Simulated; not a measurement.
## Energy of GaP along a strain of the cell

System: GaP (2 atoms in the cell).
Method: DFT PBE, scalar-relativistic, plane waves, PAW, no spin polarisation.

The 5 runs differ only in the geometry, by a strain of the cell at fixed fractional positions. Against run 3, the strain is εxx = η, εxz = −0.04 η and εzz = η. The structure derives from an entry of the Crystallography Open Database.

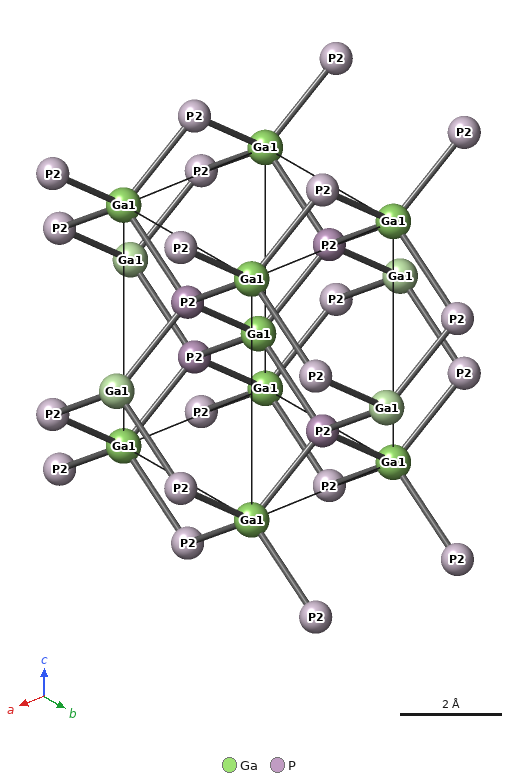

Figure 1. The structure of run 3 (ball-and-stick view of the cell 2 times as large as that of the calculation, set on its symmetry axes, seen at an oblique angle; neighbours outside the cell are drawn fainter; atoms are numbered from 1 in the order of the input).

**Input of run 3**
```yaml
crystal:
  lattice:
    - [0.1008804741, 2.7525368112, 2.7159280716]
    - [2.8168085457, 0.0, 2.8168085457]
    - [2.7159280716, 2.7525368112, 0.1008804741]
  atoms:
    - { symbol: Ga, position: [0.0, 0.0, 0.0] }
    - { symbol: P, position: [0.75, 0.75, 0.75] }
basis:
  ecutwfc: 420
kpoints:
  mp_grid: { grid: [8, 8, 8] }
hamiltonian:
  xc: pbe
scf:
  occupations: { method: gaussian, width: 0.05 }
output:
  forces: true
  stress: true
  eigenvalues: true
```

Command:
```bash
dft run input.yaml --threads 1 --pin off --max-ram 2048MiB --backend cpu --events-out ev --progress --plain --runs-dir out
```

Lattice vectors (Å) and fractional positions of run 3:
```
   0.100880    2.752537    2.715928
   2.816809    0.000000    2.816809
   2.715928    2.752537    0.100880
Ga  0.000000  0.000000  0.000000
P   0.750000  0.750000  0.750000
```

Run 2 differs from it as follows:
```diff
-    - [0.1008804741, 2.7525368112, 2.7159280716]
-    - [2.8168085457, 0.0, 2.8168085457]
-    - [2.7159280716, 2.7525368112, 0.1008804741]
+    - [0.1008804741, 2.7525368112, 2.6790440783]
+    - [2.7799245525, 0.0, 2.7799245525]
+    - [2.6790440783, 2.7525368112, 0.1008804741]
```

**Results, with one run withheld**

| run | strain parameter η (%) | free energy per atom, from the lowest run given (meV) | pressure (GPa) | gap on the mesh (eV) |
| --- | --- | --- | --- | --- |
| 1 | −2.7097 | 52.29 | 8.37 | 1.09 |
| 2 | −1.3599 | ? | ? | ? |
| 3 | 0.0000 | 7.75 | 2.91 | 1.19 |
| 4 | 1.3498 | 0.00 | 0.66 | 1.17 |
| 5 | 2.6996 | 0.71 | −1.31 | 1.14 |

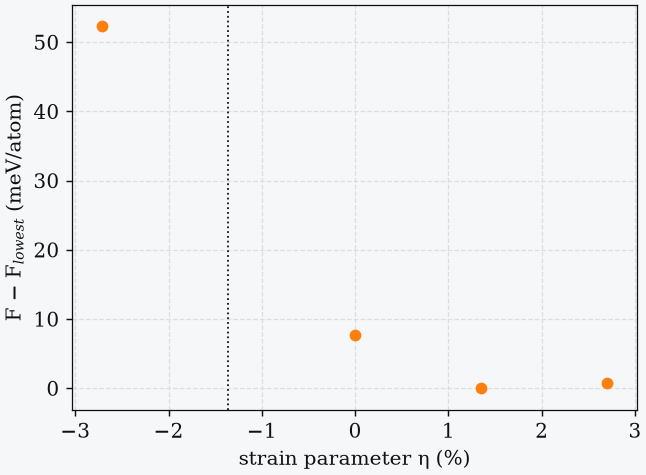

Figure 2. Free energy per atom of the runs given; the dotted line marks run 2.

What should run 2 give?

A quadratic polynomial in the coordinate, fitted to the 4 runs given, misses them by at most 0.25 meV per atom. With x = η − 0.3349, it reads F = 5.0439 − 7.7886 x + 2.5354 x² (meV per atom). At run 2 it gives 25.53 meV per atom, and the run itself gives 24.97. The fit has its minimum at η = 1.8709 %. So low a polynomial doesn't follow these energies more closely. The gap on the mesh lies between 1.09 eV (run 1) and 1.19 eV (run 3); run 2 has 1.14 eV. These are gaps of this functional on this mesh, which can miss the band edges; they aren't the measured gap.

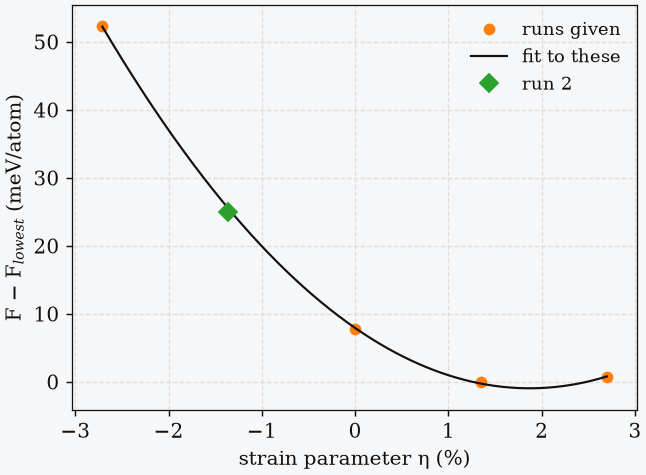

Figure 3. The fit and the withheld run.

**Output, shortened to warnings, some set-up lines, iterations and results (run 2)**
```
Basis set: ecut = 420 eV, 781 PW (Γ), exchange–correlation on 54×54×54 points (8 copies of the dense FFT grid, shifted against one another)
Symmetry: 4 space group operations
k-points: 95 of 512 (time reversal used)
Initial density: superposition of atomic densities (neutral atoms: chi_scale 0, normalization atom), corrected by the library's trained network
[...]
SCF iter   1: F=—  HF=-4539.450214 eV  |F-HF|=—  |Δ(HF+E_count)|=         —  Δρ=1.45e-3  dr2=9.60e-4  ethr=1.77e-3  ⟨swp⟩=6.1  Hψ=8172  notcnv=0
SCF iter   2: F=—  HF=-4539.449239 eV  |F-HF|=—  |Δ(HF+E_count)|=   9.75e-4  Δρ=1.38e-3  dr2=4.63e-4  ethr=5.33e-6  ⟨swp⟩=2.5  Hψ=3066  notcnv=0
SCF iter   3: F=—  HF=-4539.449019 eV  |F-HF|=—  |Δ(HF+E_count)|=   2.21e-4  Δρ=5.46e-4  dr2=6.97e-5  ethr=2.57e-6  ⟨swp⟩=2.7  Hψ=2041  notcnv=0
SCF iter   4: F=—  HF=-4539.449053 eV  |F-HF|=—  |Δ(HF+E_count)|=   3.49e-5  Δρ=1.88e-4  dr2=7.88e-6  ethr=3.87e-7  ⟨swp⟩=2.0  Hψ=2096  notcnv=0
SCF iter   5: F=—  HF=-4539.449050 eV  |F-HF|=—  |Δ(HF+E_count)|=   3.69e-6  Δρ=4.64e-5  dr2=8.37e-7  ethr=4.38e-8  ⟨swp⟩=2.0  Hψ=2049  notcnv=0
SCF iter   6: F=—  HF=-4539.449050 eV  |F-HF|=—  |Δ(HF+E_count)|=   1.65e-7  Δρ=3.00e-5  dr2=1.79e-7  ethr=4.65e-9  ⟨swp⟩=2.1  Hψ=1632  notcnv=0
SCF iter   7: F=-4539.449050 eV  HF=-4539.449050 eV  |F-HF|=6.28e-9  |Δ(HF+E_count)|=   3.43e-8  Δρ=5.84e-6  dr2=6.52e-9  ethr=5.56e-10  ⟨swp⟩=6.1  Hψ=6039  notcnv=0
SCF 1 converged in 7 iterations: F = -4539.449050 eV  dr2 = 6.52e-9
SCF converged after 7 iterations
Free energy (F): -4539.449050 eV
Harris-Foulkes:  -4539.449050 eV  (|F-HF|=6.28e-9)
Internal energy: -4539.449050 eV  (E = F + TS)
E sigma→0 (E₀):  -4539.449050 eV
Fermi energy:    8.212234 eV
--- Per-component energies (eV) ---
  E_band       = -53.526406
  E_kinetic    = 187.250728
  E_local      = -2185.308749  (includes V_loc(G=0)·N_el)
  E_nonlocal   = 458.836502
  E_hartree    = 1011.907224
  E_xc         = -131.251330
  E_vxc        = -119.645005  (∫ρ·V_xc dr)
  E_paw        = -2558.105333  (= ΣΔE_a)
  E_vpaw       = -418.469880  (= ΣTr[D̂ρ^β])
  E_aug_tail   = -0.000117  (compensation charges beyond the density's cutoff)
  E_ewald      = -1322.777974
  E_smearing   = -0.000000  (= −TS)
  E_closure    = 0.000000  (closes the sum)
  Σ components = -4539.449050   (vs F -4539.449050, Δ=0.00e0)
--- Forces (eV/Å), atoms counted from 1 ---
  atom   1  Ga     0.00000000    -0.67560881     0.00000000
  atom   2  P     -0.00000000     0.67560074    -0.00000000
  max |Σ_I F_I| component: 8.06e-6 eV/Å
--- Stress (GPa, compression-positive) ---
        6.262554      -0.000000      -7.606863
       -0.000000       3.917084      -0.000000
       -7.606863      -0.000000       6.262554
  P = ⅓ Tr σ = 5.4807 GPa (54.807 kbar)
```

Run times: 5 timed runs behind this (PBE single point; inputs of 2 atoms) needed 9.4 to 9.8 s of wall time each (median 9.6 s), on one thread of Arm Neoverse N1. The hosts were shared, and the program was a development build.
